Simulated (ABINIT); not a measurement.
## Run report: Al₂Au, optical-spectrum calculation (part 1 of 2)

Al₂Au (Fm-3m, 3 atoms in the cell), computed with Kohn-Sham DFT of a periodic cell, PBEsol, PseudoDojo NC SR PBEsol v0.4.1 standard, no spin polarisation (ABINIT 10.8.3).

The structure derives from an entry of the Crystallography Open Database.

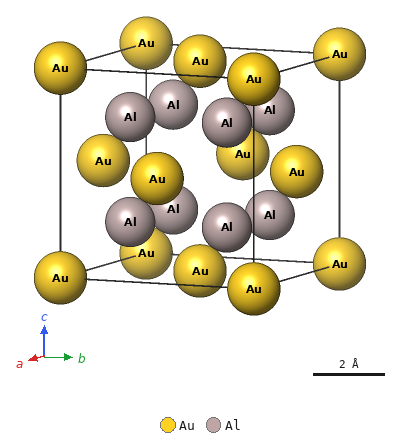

**Figure 1.** The input geometry (spheres-only view of the cell 4 times as large as that of the calculation, set on its symmetry axes, seen slightly off an axis).

Key numbers:

| quantity | value |
| --- | --- |
| outcome | converged |
| space group (tolerance 0.01 Å) | Fm-3m (225) |
| electrons treated | 25 |
| free energy | −4139.1942 eV |
| Fermi energy of the self-consistent step | 8.682 eV |
| pressure | −0.47 GPa |
| largest force (length of the vector) | under 0.001 eV/Å |
| hardware | 1 thread of Arm Neoverse V1, 112 GiB of memory available, shared host |

Notes:

Points of doubt noted for this run: cutoff too low for stress; no intraband term. Spin–orbit coupling is left out, which matters for Au.

Input file:
```
ndtset 3

pp_dirpath "./"
pseudos "Au.upf, Al.upf"

acell 4.2426406871 4.2426406871 4.2426406871 Angstrom
rprim
     0.0000000000     0.7071067812     0.7071067812
     0.7071067812     0.0000000000     0.7071067812
     0.7071067812     0.7071067812     0.0000000000
ntypat 2
znucl 79 13
natom 3
typat 1 2 2
xred
            0.0            0.0            0.0
            3/4            3/4            3/4
            1/4            1/4            1/4

ecut 32.0

ngkpt 8 8 8
nshiftk 4
shiftk
     0.5000000000     0.5000000000     0.5000000000
     0.5000000000     0.0000000000     0.0000000000
     0.0000000000     0.5000000000     0.0000000000
     0.0000000000     0.0000000000     0.5000000000
istwfk *1

ixc -116133

occopt 3
tsmear 0.136 eV

nstep 80

iomode 3
prteig 0
prtebands 0

nband1 17
tolvrs1 1.0e-12
prtden1 1
prtwf1 0
kptopt1 1

iscf2 -3
getden2 1
nband2 28
nbdbuf2 4
tolwfr2 1.0e-12
nstep2 120
prtden2 0
kptopt2 1

optdriver3 8
wfk_task3 "wfk_optics_fullbz"
getwfk3 2
nband3 24
kptopt3 1
prtevk3 1
inclvkb3 2
```

File optic.abi:
```
&FILES
 ddkfile_1 = 'runo_DS3_1_EVK.nc',
 ddkfile_2 = 'runo_DS3_2_EVK.nc',
 ddkfile_3 = 'runo_DS3_3_EVK.nc',
 wfkfile = 'runo_DS3_WFK.nc'
/
&PARAMETERS
 broadening = 0.007350,
 domega = 0.002,
 maxomega = 0.8,
 scissor = 0.000000,
 tolerance = 0.002
/
&COMPUTATIONS
 num_lin_comp = 1,
 lin_comp = 11,
 num_nonlin_comp = 0
/
```

Launch command:
```bash
abinit run.abi > log 2>&1
optic optic.abi > optic.log 2>&1
```

What the program printed:
```
.Version 10.8.3 of ABINIT
 DATASET    1 : space group Fm -3 m (#225); Bravais cF (face-center cubic)
================================================================================
 Values of the parameters that define the memory need for DATASET  1.
     intxc =       0    ionmov =       0      iscf =       7    lmnmax =       7
     lnmax =       7     mgfft =      45  mpssoang =       4    mqgrid =    3001
     natom =       3  nloc_mem =       1    nspden =       1   nspinor =       1
    nsppol =       1      nsym =      48    n1xccc =    2501    ntypat =       2
    occopt =       3   xclevel =       2
       mpw =        3172          nfft =       91125          nkpt =          60
================================================================================
================================================================================

 DATASET    2 : space group Fm -3 m (#225); Bravais cF (face-center cubic)
================================================================================
 Values of the parameters that define the memory need for DATASET  2.
     intxc =       0    ionmov =       0      iscf =      -3    lmnmax =       7
     lnmax =       7     mgfft =      45  mpssoang =       4    mqgrid =    3001
     natom =       3  nloc_mem =       1    nspden =       1   nspinor =       1
    nsppol =       1      nsym =      48    n1xccc =    2501    ntypat =       2
    occopt =       3   xclevel =       2
       mpw =        3172          nfft =       91125          nkpt =          60
================================================================================
================================================================================

 DATASET    3 : space group Fm -3 m (#225); Bravais cF (face-center cubic)
================================================================================
 Values of the parameters that define the memory need for DATASET  3.
     intxc =       0    ionmov =       0      iscf =       7    lmnmax =       7
     lnmax =       7     mgfft =      45  mpssoang =       4    mqgrid =    3001
     natom =       3  nloc_mem =       1    nspden =       1   nspinor =       1
    nsppol =       1      nsym =      48    n1xccc =    2501    ntypat =       2
    occopt =       3   xclevel =       2
       mpw =        3172          nfft =       91125          nkpt =          60
================================================================================
================================================================================

--------------------------------------------------------------------------------
------------- Echo of variables that govern the present computation ------------
--------------------------------------------------------------------------------
 -outvars: echo values of preprocessed input variables --------
            acell      8.0174289493E+00  8.0174289493E+00  8.0174289493E+00 Bohr
              amu      1.96966540E+02  2.69815390E+01
             ecut      3.20000000E+01 Hartree
           getden1          0
           getden2          1
           getden3          0
           getwfk1          0
           getwfk2          0
           getwfk3          2
             iscf1          7
             iscf2         -3
             iscf3          7
              ixc     -116133
           jdtset        1    2    3
                       outvar_i_n : Printing only first  50 k-points.
         kptrlatt        8   -8    8     -8    8    8     -8   -8    8
          kptrlen      9.07068540E+01
            natom           3
            nband1         17
            nband2         28
            nband3         24
           nbdbuf1          0
           nbdbuf2          4
           nbdbuf3          0
           ndtset           3
            ngfft          45      45      45
             nkpt          60
            nstep1         80
            nstep2        120
            nstep3         80
             nsym          48
           ntypat           2
                       prtocc : prtvol=0, do not print more k-points.
                       prtocc : prtvol=0, do not print more k-points.
                       prtocc : prtvol=0, do not print more k-points.
           occopt           3
        optdriver1          0
        optdriver2          0
        optdriver3          8
           prtden1          1
           prtden2          0
           prtden3          1
        prtebands           0
           prteig           0
           prtevk1          0
           prtevk2          0
           prtevk3          1
            prtwf1          0
            prtwf2          1
            prtwf3          1
            rprim      0.0000000000E+00  7.0710678120E-01  7.0710678120E-01
                       7.0710678120E-01  0.0000000000E+00  7.0710678120E-01
                       7.0710678120E-01  7.0710678120E-01  0.0000000000E+00
           shiftk      5.00000000E-01  5.00000000E-01  5.00000000E-01
          spgroup         225
           tolvrs1     1.00000000E-12
           tolvrs2     0.00000000E+00
           tolvrs3     0.00000000E+00
           tolwfr1     0.00000000E+00
           tolwfr2     1.00000000E-12
           tolwfr3     0.00000000E+00
           tsmear      4.99790782E-03 Hartree
            typat      1  2  2
         wfk_task1          0
         wfk_task2          0
         wfk_task3          7
                       outvars : Printing only first  50 k-points.
           xangst      0.0000000000E+00  0.0000000000E+00  0.0000000000E+00
                       4.5000000001E+00  4.5000000001E+00  4.5000000001E+00
                       1.5000000000E+00  1.5000000000E+00  1.5000000000E+00
            xcart      0.0000000000E+00  0.0000000000E+00  0.0000000000E+00
                       8.5037675667E+00  8.5037675667E+00  8.5037675667E+00
                       2.8345891889E+00  2.8345891889E+00  2.8345891889E+00
             xred      0.0000000000E+00  0.0000000000E+00  0.0000000000E+00
                       7.5000000000E-01  7.5000000000E-01  7.5000000000E-01
                       2.5000000000E-01  2.5000000000E-01  2.5000000000E-01
            znucl       79.00000   13.00000

================================================================================

 chkinp: Checking input parameters for consistency, jdtset=   1.

 chkinp: Checking input parameters for consistency, jdtset=   2.

 chkinp: Checking input parameters for consistency, jdtset=   3.

================================================================================
== DATASET  1 ==================================================================

--- !DatasetInfo
iteration_state: {dtset: 1, }
dimensions: {natom: 3, nkpt: 60, mband: 17, nsppol: 1, nspinor: 1, nspden: 1, mpw: 3172, }
cutoff_energies: {ecut:  32.0, pawecutdg:  -1.0, }
electrons: {nelect:   2.50000000E+01, charge:   0.00000000E+00, occopt:   3.00000000E+00, tsmear:   4.99790782E-03, }
meta: {optdriver: 0, ionmov: 0, optcell: 0, iscf: 7, paral_kgb: 0, }
...

 Real(R)+Recip(G) space primitive vectors, cartesian coordinates (Bohr,Bohr^-1):
 R(1)=  0.0000000  5.6691784  5.6691784  G(1)= -0.0881962  0.0881962  0.0881962
 R(2)=  5.6691784  0.0000000  5.6691784  G(2)=  0.0881962 -0.0881962  0.0881962
 R(3)=  5.6691784  5.6691784  0.0000000  G(3)=  0.0881962  0.0881962 -0.0881962
 Unit cell volume ucvol=  3.6441006E+02 bohr^3
 Angles (23,13,12)=  6.00000000E+01  6.00000000E+01  6.00000000E+01 degrees

 getcut: wavevector=  0.0000  0.0000  0.0000  ngfft=  45  45  45
         ecut(hartree)=     32.000   => boxcut(ratio)=   2.15515

--- Pseudopotential description ------------------------------------------------
- pspini: atom type   1  psp file is ./Au.upf
  79.00000  19.00000  180301                  znucl, zion, pspdat
12 -116133 3 -1 1340                          pspcod,pspxc,lmax,lloc,mmax
     nproj     2     2     2     1

- pspini: atom type   2  psp file is ./Al.upf
  13.00000   3.00000  180301                  znucl, zion, pspdat
12 -116133 2 -1 1876                          pspcod,pspxc,lmax,lloc,mmax
     nproj     2     2     2     0

   8.39736822E+02                                ecore*ucvol(ha*bohr**3)
--------------------------------------------------------------------------------

================================================================================

--- !BeginCycle
iteration_state: {dtset: 1, }
solver: {iscf: 7, nstep: 80, nline: 4, wfoptalg: 0, }
tolerances: {tolvrs: 1.00E-12, }
...

     iter   Etot(hartree)      deltaE(h)  residm     vres2
 ETOT  1  -151.85903057742    -1.519E+02 1.124E-01 7.782E+02
 ETOT  2  -151.95363539242    -9.460E-02 4.334E-02 9.933E+02
 ETOT  3  -152.11160472131    -1.580E-01 4.207E-03 7.217E+00
 ETOT  4  -152.11243077107    -8.260E-04 2.041E-03 1.229E+00
 ETOT  5  -152.11257989223    -1.491E-04 9.009E-04 4.504E-03
 ETOT  6  -152.11258026926    -3.770E-07 9.728E-04 6.563E-04
 ETOT  7  -152.11258035239    -8.313E-08 3.801E-04 9.526E-06
 ETOT  8  -152.11258035416    -1.774E-09 5.300E-04 4.531E-07
 ETOT  9  -152.11258035421    -4.465E-11 1.484E-04 6.419E-09
 ETOT 10  -152.11258035423    -2.271E-11 1.878E-04 2.231E-11
 ETOT 11  -152.11258035424    -7.418E-12 1.098E-04 3.239E-14

 At SCF step   11       vres2   =  3.24E-14 < tolvrs=  1.00E-12 =>converged.

 Cartesian components of stress tensor (hartree/bohr^3)
  sigma(1 1)=  1.59104571E-05  sigma(3 2)=  0.00000000E+00
  sigma(2 2)=  1.59104571E-05  sigma(3 1)=  0.00000000E+00
  sigma(3 3)=  1.59104571E-05  sigma(2 1)=  0.00000000E+00
```
